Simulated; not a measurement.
**C₂H₂BrN: a few dozen steps of dynamics**

What does C₂H₂BrN do in its first 100 fs at constant energy, with the temperature set to 700 K?

Method: revPBE/def2-SVP; program: unnamed code, Gaussian basis.

### Step 1. Structure used throughout

The geometry comes from an earlier relaxation with PBE0-D4 in a triple-zeta def2 set; it is a stationary point.

SMILES `N#CCBr`, 6 atoms, charge 0, spin multiplicity 1.

Atoms are counted from 1 here; the program's logs count them from 0.

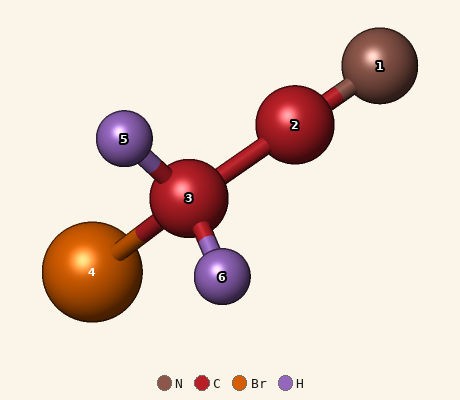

The structure; nitrogen brown, carbon red, bromine orange, hydrogen purple; atoms are numbered from 1 in the order of the file.

### Step 2. Dynamics

in.yaml

```yaml
crystal:
  periodic: [false, false, false]
  atoms:
    - {symbol: N, position_ang: [0.466249, -1.957080, 0.836230]}
    - {symbol: C, position_ang: [0.272941, -0.905042, 0.416290]}
    - {symbol: C, position_ang: [0.051459, 0.425423, -0.099646]}
    - {symbol: Br, position_ang: [-1.556717, 0.505151, -1.181850]}
    - {symbol: H, position_ang: [0.881575, 0.732352, -0.732965]}
    - {symbol: H, position_ang: [-0.073406, 1.135197, 0.715841]}
basis:
  gaussian: {orbitals: def2-SVP}
hamiltonian: {xc: {name: revPBE}}
md: {timestep: 2 fs, n_steps: 50, ensemble: nve, temperature: 700, initial_velocities: maxwell_boltzmann, seed: 462}
```

Run with:

```
dft run in.yaml --threads 2 --pin off --events-out ev --progress --plain --max-ram 4352MiB
```

Output:

```text
Functional definition: revPBE
  name "revPBE"
  cite "Zhang & Yang, Phys. Rev. Lett. 80, 890 (1998) doi:10.1103/PhysRevLett.80.890"
  cite "Perdew, Burke & Ernzerhof, Phys. Rev. Lett. 77, 3865 (1996) doi:10.1103/PhysRevLett.77.3865"
  parameter kappa = 1.245
  parameter beta = 0.06672455060314922
  exchange = pbe_x(kappa = kappa, mu = beta*pi^2/3)
  correlation = pbe_c(beta = beta)
949 factors; their error is unknown
mean field evaluation 1: about -73617.9276 eV, gradient 5.0e1 eV
mean field evaluation 2: about -73604.1970 eV, gradient 8.5e1 eV
mean field evaluation 4: about -73623.9222 eV, gradient 7.1e0 eV
mean field evaluation 8: about -73624.0539 eV, gradient 1.8e-1 eV
mean field evaluation 16: about -73623.9753 eV, gradient 8.4e-5 eV
mean field -73623.97528219 eV, -2705.6311874977 hartree, gradient 4.1e-6 eV, S^2 0.000000; 0 other end points of the search recorded, 0 dependent functions left out
the calculation of the forces begins
reference -73623.97531471 eV, -2705.6311886926 hartree; 28, 28 occupied and 56, 56 virtual orbitals, 949 factors
md step     0: t =     0.00 fs  T =   700.0 K  F+E_penalty+E_count = -73623.97528219 eV  E_kin = 0.361928 eV  conserved = -73623.61335419 eV  (28 SCF iters)
these checks for a lower state are left out or cut short: starts, cluster_reference, orbital_swaps, neighbouring_geometries, increment
949 factors; their error is unknown
mean field -73623.94455590 eV, -2705.6300583274 hartree, gradient 6.4e-6 eV, S^2 0.000000; 0 other end points of the search recorded, 0 dependent functions left out
the calculation of the forces begins
reference -73623.94458834 eV, -2705.6300595195 hartree; 28, 28 occupied and 56, 56 virtual orbitals, 949 factors
md step     1: t =     2.00 fs  T =   646.8 K  F+E_penalty+E_count = -73623.94455590 eV  E_kin = 0.334425 eV  conserved = -73623.61013053 eV  (30 SCF iters)
these checks for a lower state are left out or cut short: starts, cluster_reference, orbital_swaps, neighbouring_geometries, increment
949 factors; their error is unknown
mean field evaluation 32: about -73623.8898 eV, gradient 6.1e-6 eV
mean field -73623.88983005 eV, -2705.6280471893 hartree, gradient 6.1e-6 eV, S^2 0.000000; 0 other end points of the search recorded, 0 dependent functions left out
the calculation of the forces begins
reference -73623.88986264 eV, -2705.6280483872 hartree; 28, 28 occupied and 56, 56 virtual orbitals, 949 factors
md step     2: t =     4.00 fs  T =   540.4 K  F+E_penalty+E_count = -73623.88983005 eV  E_kin = 0.279393 eV  conserved = -73623.61043671 eV  (29 SCF iters)
[... from here on, the SCF cycles and remarks between the steps are left out ...]
md step     3: t =     6.00 fs  T =   448.6 K  F+E_penalty+E_count = -73623.83436447 eV  E_kin = 0.231963 eV  conserved = -73623.60240133 eV  (29 SCF iters)
md step     4: t =     8.00 fs  T =   499.9 K  F+E_penalty+E_count = -73623.86953104 eV  E_kin = 0.258494 eV  conserved = -73623.61103752 eV  (29 SCF iters)
md step     5: t =    10.00 fs  T =   517.7 K  F+E_penalty+E_count = -73623.88273524 eV  E_kin = 0.267664 eV  conserved = -73623.61507119 eV  (28 SCF iters)
md step     6: t =    12.00 fs  T =   467.5 K  F+E_penalty+E_count = -73623.84160621 eV  E_kin = 0.241737 eV  conserved = -73623.59986941 eV  (30 SCF iters)
md step     7: t =    14.00 fs  T =   543.7 K  F+E_penalty+E_count = -73623.89833770 eV  E_kin = 0.281131 eV  conserved = -73623.61720659 eV  (30 SCF iters)
md step     8: t =    16.00 fs  T =   501.2 K  F+E_penalty+E_count = -73623.87053425 eV  E_kin = 0.259117 eV  conserved = -73623.61141699 eV  (30 SCF iters)
md step     9: t =    18.00 fs  T =   390.3 K  F+E_penalty+E_count = -73623.80631540 eV  E_kin = 0.201805 eV  conserved = -73623.60451015 eV  (30 SCF iters)
md step    10: t =    20.00 fs  T =   365.7 K  F+E_penalty+E_count = -73623.80046312 eV  E_kin = 0.189079 eV  conserved = -73623.61138386 eV  (30 SCF iters)
md step    11: t =    22.00 fs  T =   342.5 K  F+E_penalty+E_count = -73623.78216183 eV  E_kin = 0.177067 eV  conserved = -73623.60509481 eV  (29 SCF iters)
md step    12: t =    24.00 fs  T =   353.1 K  F+E_penalty+E_count = -73623.79740166 eV  E_kin = 0.182574 eV  conserved = -73623.61482747 eV  (30 SCF iters)
md step    13: t =    26.00 fs  T =   308.5 K  F+E_penalty+E_count = -73623.76432408 eV  E_kin = 0.159486 eV  conserved = -73623.60483818 eV  (30 SCF iters)
md step    14: t =    28.00 fs  T =   346.0 K  F+E_penalty+E_count = -73623.78448813 eV  E_kin = 0.178913 eV  conserved = -73623.60557507 eV  (29 SCF iters)
md step    15: t =    30.00 fs  T =   442.3 K  F+E_penalty+E_count = -73623.84793958 eV  E_kin = 0.228692 eV  conserved = -73623.61924761 eV  (29 SCF iters)
md step    16: t =    32.00 fs  T =   362.8 K  F+E_penalty+E_count = -73623.79195580 eV  E_kin = 0.187584 eV  conserved = -73623.60437199 eV  (30 SCF iters)
md step    17: t =    34.00 fs  T =   339.5 K  F+E_penalty+E_count = -73623.78591460 eV  E_kin = 0.175511 eV  conserved = -73623.61040346 eV  (29 SCF iters)
md step    18: t =    36.00 fs  T =   344.8 K  F+E_penalty+E_count = -73623.79107856 eV  E_kin = 0.178289 eV  conserved = -73623.61278963 eV  (30 SCF iters)
md step    19: t =    38.00 fs  T =   272.5 K  F+E_penalty+E_count = -73623.74977228 eV  E_kin = 0.140901 eV  conserved = -73623.60887133 eV  (28 SCF iters)
md step    20: t =    40.00 fs  T =   213.3 K  F+E_penalty+E_count = -73623.71986095 eV  E_kin = 0.110278 eV  conserved = -73623.60958298 eV  (29 SCF iters)
md step    21: t =    42.00 fs  T =   175.2 K  F+E_penalty+E_count = -73623.69637699 eV  E_kin = 0.090562 eV  conserved = -73623.60581462 eV  (29 SCF iters)
md step    22: t =    44.00 fs  T =   214.7 K  F+E_penalty+E_count = -73623.72591868 eV  E_kin = 0.110996 eV  conserved = -73623.61492266 eV  (29 SCF iters)
md step    23: t =    46.00 fs  T =   177.0 K  F+E_penalty+E_count = -73623.70298735 eV  E_kin = 0.091513 eV  conserved = -73623.61147480 eV  (30 SCF iters)
md step    24: t =    48.00 fs  T =   104.8 K  F+E_penalty+E_count = -73623.65557500 eV  E_kin = 0.054177 eV  conserved = -73623.60139812 eV  (31 SCF iters)
md step    25: t =    50.00 fs  T =   191.6 K  F+E_penalty+E_count = -73623.71389087 eV  E_kin = 0.099088 eV  conserved = -73623.61480263 eV  (30 SCF iters)
md step    26: t =    52.00 fs  T =   179.2 K  F+E_penalty+E_count = -73623.70511791 eV  E_kin = 0.092649 eV  conserved = -73623.61246913 eV  (29 SCF iters)
md step    27: t =    54.00 fs  T =   131.8 K  F+E_penalty+E_count = -73623.67279963 eV  E_kin = 0.068146 eV  conserved = -73623.60465373 eV  (31 SCF iters)
md step    28: t =    56.00 fs  T =   195.9 K  F+E_penalty+E_count = -73623.71275111 eV  E_kin = 0.101290 eV  conserved = -73623.61146061 eV  (30 SCF iters)
md step    29: t =    58.00 fs  T =   244.4 K  F+E_penalty+E_count = -73623.73434337 eV  E_kin = 0.126344 eV  conserved = -73623.60799959 eV  (29 SCF iters)
md step    30: t =    60.00 fs  T =   308.3 K  F+E_penalty+E_count = -73623.77240289 eV  E_kin = 0.159394 eV  conserved = -73623.61300884 eV  (30 SCF iters)
md step    31: t =    62.00 fs  T =   300.7 K  F+E_penalty+E_count = -73623.76370090 eV  E_kin = 0.155484 eV  conserved = -73623.60821694 eV  (29 SCF iters)
md step    32: t =    64.00 fs  T =   359.1 K  F+E_penalty+E_count = -73623.79165472 eV  E_kin = 0.185690 eV  conserved = -73623.60596515 eV  (30 SCF iters)
md step    33: t =    66.00 fs  T =   467.1 K  F+E_penalty+E_count = -73623.86013254 eV  E_kin = 0.241486 eV  conserved = -73623.61864616 eV  (28 SCF iters)
md step    34: t =    68.00 fs  T =   405.0 K  F+E_penalty+E_count = -73623.81374543 eV  E_kin = 0.209380 eV  conserved = -73623.60436579 eV  (28 SCF iters)
md step    35: t =    70.00 fs  T =   428.4 K  F+E_penalty+E_count = -73623.82821027 eV  E_kin = 0.221522 eV  conserved = -73623.60668808 eV  (29 SCF iters)
md step    36: t =    72.00 fs  T =   489.0 K  F+E_penalty+E_count = -73623.86939089 eV  E_kin = 0.252826 eV  conserved = -73623.61656488 eV  (30 SCF iters)
md step    37: t =    74.00 fs  T =   457.3 K  F+E_penalty+E_count = -73623.84210740 eV  E_kin = 0.236465 eV  conserved = -73623.60564289 eV  (30 SCF iters)
md step    38: t =    76.00 fs  T =   456.4 K  F+E_penalty+E_count = -73623.84745509 eV  E_kin = 0.235968 eV  conserved = -73623.61148737 eV  (26 SCF iters)
md step    39: t =    78.00 fs  T =   454.2 K  F+E_penalty+E_count = -73623.83971435 eV  E_kin = 0.234827 eV  conserved = -73623.60488784 eV  (29 SCF iters)
md step    40: t =    80.00 fs  T =   523.5 K  F+E_penalty+E_count = -73623.88428007 eV  E_kin = 0.270695 eV  conserved = -73623.61358556 eV  (28 SCF iters)
md step    41: t =    82.00 fs  T =   494.4 K  F+E_penalty+E_count = -73623.86843312 eV  E_kin = 0.255604 eV  conserved = -73623.61282944 eV  (28 SCF iters)
md step    42: t =    84.00 fs  T =   447.8 K  F+E_penalty+E_count = -73623.83017740 eV  E_kin = 0.231522 eV  conserved = -73623.59865588 eV  (29 SCF iters)
md step    43: t =    86.00 fs  T =   551.2 K  F+E_penalty+E_count = -73623.90355193 eV  E_kin = 0.285005 eV  conserved = -73623.61854713 eV  (29 SCF iters)
md step    44: t =    88.00 fs  T =   513.6 K  F+E_penalty+E_count = -73623.87253144 eV  E_kin = 0.265553 eV  conserved = -73623.60697857 eV  (29 SCF iters)
md step    45: t =    90.00 fs  T =   494.9 K  F+E_penalty+E_count = -73623.85994119 eV  E_kin = 0.255873 eV  conserved = -73623.60406831 eV  (30 SCF iters)
md step    46: t =    92.00 fs  T =   570.9 K  F+E_penalty+E_count = -73623.90853342 eV  E_kin = 0.295158 eV  conserved = -73623.61337568 eV  (30 SCF iters)
md step    47: t =    94.00 fs  T =   604.3 K  F+E_penalty+E_count = -73623.91865653 eV  E_kin = 0.312426 eV  conserved = -73623.60623055 eV  (29 SCF iters)
md step    48: t =    96.00 fs  T =   628.9 K  F+E_penalty+E_count = -73623.93893836 eV  E_kin = 0.325142 eV  conserved = -73623.61379601 eV  (30 SCF iters)
md step    49: t =    98.00 fs  T =   609.5 K  F+E_penalty+E_count = -73623.91861073 eV  E_kin = 0.315117 eV  conserved = -73623.60349392 eV  (30 SCF iters)
these checks for a lower state are left out or cut short: starts, cluster_reference, orbital_swaps, neighbouring_geometries, increment
949 factors; their error is unknown
mean field -73623.96407625 eV, -2705.6307756871 hartree, gradient 7.9e-6 eV, S^2 0.000000; 0 other end points of the search recorded, 0 dependent functions left out
the calculation of the forces begins
reference -73623.96410911 eV, -2705.6307768945 hartree; 28, 28 occupied and 56, 56 virtual orbitals, 949 factors
949 factors; their error is unknown
mean field evaluation 416: about -73624.0443 eV, gradient 5.4e-1 eV
mean field -73623.96407625 eV, -2705.6307756871 hartree, gradient 8.1e-6 eV, S^2 0.000000; 1 other end points of the search recorded, 0 dependent functions left out
the calculation of the forces begins
reference -73623.96410911 eV, -2705.6307768945 hartree; 28, 28 occupied and 56, 56 virtual orbitals, 949 factors
md step    50: t =   100.00 fs  T =   684.5 K  F+E_penalty+E_count = -73623.96407625 eV  E_kin = 0.353898 eV  conserved = -73623.61017811 eV  (27 SCF iters)
Total energy: -73623.96410911 eV, -2705.6307768945 hartree
Atom 0 at     0.533279    -1.985866     0.896808 Å, force     0.165193    -1.058117     0.448729 eV/Å
Atom 1 at     0.280816    -0.954523     0.419933 Å, force    -0.086337     1.388942    -0.821044 eV/Å
Atom 2 at     0.030052     0.393657    -0.127812 Å, force     0.676090     0.411217     1.598293 eV/Å
Atom 3 at    -1.566519     0.522668    -1.189437 Å, force    -0.638927     0.032642    -0.353348 eV/Å
Atom 4 at     0.874095     0.764023    -0.755485 Å, force    -0.102037    -0.256443     0.203199 eV/Å
Atom 5 at    -0.059091     1.083050     0.790235 Å, force    -0.013982    -0.518241    -1.075829 eV/Å
Dipole moment:     0.064939     0.607896    -0.131637 e Å
```

It took 53 s on 2 threads of Arm Neoverse V1, shared host.

### Step 3. The trajectory

Every 4 steps, with energies from the start:

```
time (fs)  T (K)  potential (meV)  conserved (meV)  C2–C3 (Å)
      0.0    700              0.0             0.00      1.444
      8.0    500            105.8             2.32      1.404
     16.0    501            104.7             1.94      1.470
     24.0    353            177.9            -1.47      1.515
     32.0    363            183.3             8.98      1.447
     40.0    213            255.4             3.77      1.437
     48.0    105            319.7            11.96      1.439
     56.0    196            262.5             1.89      1.512
     64.0    359            183.6             7.39      1.471
     72.0    489            105.9            -3.21      1.443
     80.0    524             91.0            -0.23      1.431
     88.0    514            102.8             6.37      1.459
     96.0    629             36.3            -0.44      1.496
```

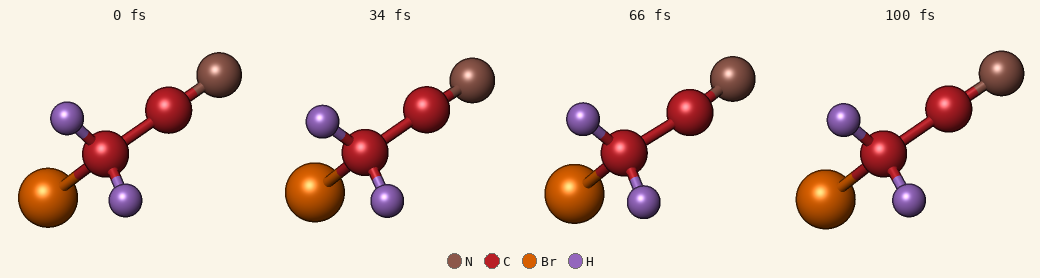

Four frames; sticks are those of the first frame.

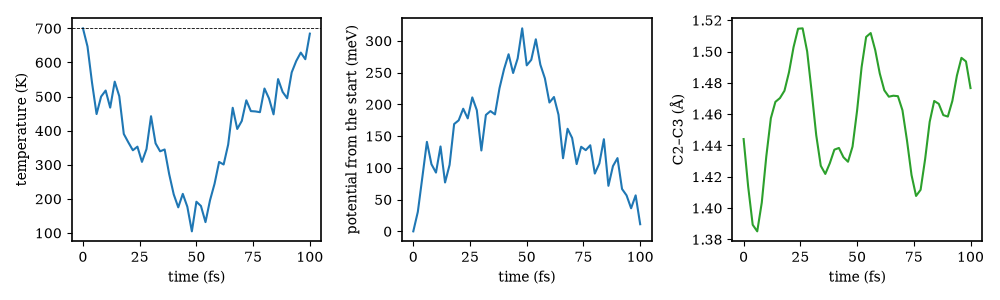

Temperature (the set value dashed), potential energy and the bond that swings most.

Positions (Å) and forces (eV/Å) at 100.0 fs:

```xyz
6

N     0.533   -1.986    0.897    0.165   -1.058    0.449
C     0.281   -0.955    0.420   -0.086    1.389   -0.821
C     0.030    0.394   -0.128    0.676    0.411    1.598
Br   -1.567    0.523   -1.189   -0.639    0.033   -0.353
H     0.874    0.764   -0.755   -0.102   -0.256    0.203
H    -0.059    1.083    0.790   -0.014   -0.518   -1.076
```

### Step 4. Summary of results

| quantity | value |
| --- | --- |
| length | 50 steps of 2.0 fs |
| temperature, first and last frame | 700, 684 K |
| temperature, second half | mean 430 K, from 132 to 684 K |
| swing of the potential | 320 meV |
| largest change of the conserved energy | 14.70 meV |
| range of C2–C3 | 1.385 to 1.515 Å |

The temperature starts at 700 K and ranges from 105 to 700 K; in so small a system it swings widely. The conserved energy moves by 14.70 meV, 4.6 % of the potential's swing. C2–C3 swings most, by 0.13 Å; no bond breaks. A run of 100 fs gives no averages.
